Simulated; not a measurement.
# Light absorbed by a sheet of SiF₄

A sheet of SiF₄, a = 3.606 Å in the plane. Its cell was built from a single layer of SnF₄, with all Sn replaced by Si. The response was computed with PBE, for independent particles, on a mesh of 14 × 14 × 1 k-points, with Gaussian lines of 0.17 eV full width. The curve is for a free sheet in a vacuum, with light falling on it at a right angle.

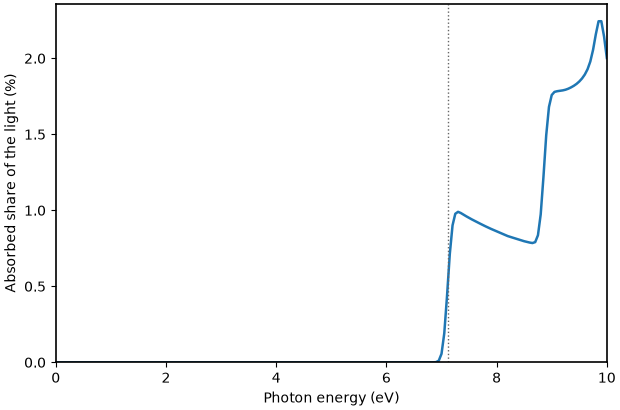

The dotted line marks the smallest vertical gap on the mesh, 7.11 eV. In the range drawn absorption is largest at the end of the plot, with 2.2 %. The first maximum lies at 7.3 eV with 1.0 %.

Small bumps, above all near the onset, can be left over from the k-mesh. The attraction between electron and hole, which binds excitons especially strongly in sheets, is left out. Local fields are left out too. The smallest gap of all, 6.79 eV on the mesh, is indirect; the weak absorption that sets in there needs phonons and is missing here. PBE as a rule gives too small a gap, which the missing attraction, strong in sheets, offsets in part. Whether the sheet is stable in this form isn't tested.

Measured cost: 7.4 s on 4 threads of Intel Xeon 6975P-C (Granite Rapids), shared host (SCF and optical response, PBE, SiF4, 5 atoms, k-mesh 10×10×1, cutoff 420 eV, dense mesh 14×14×1).
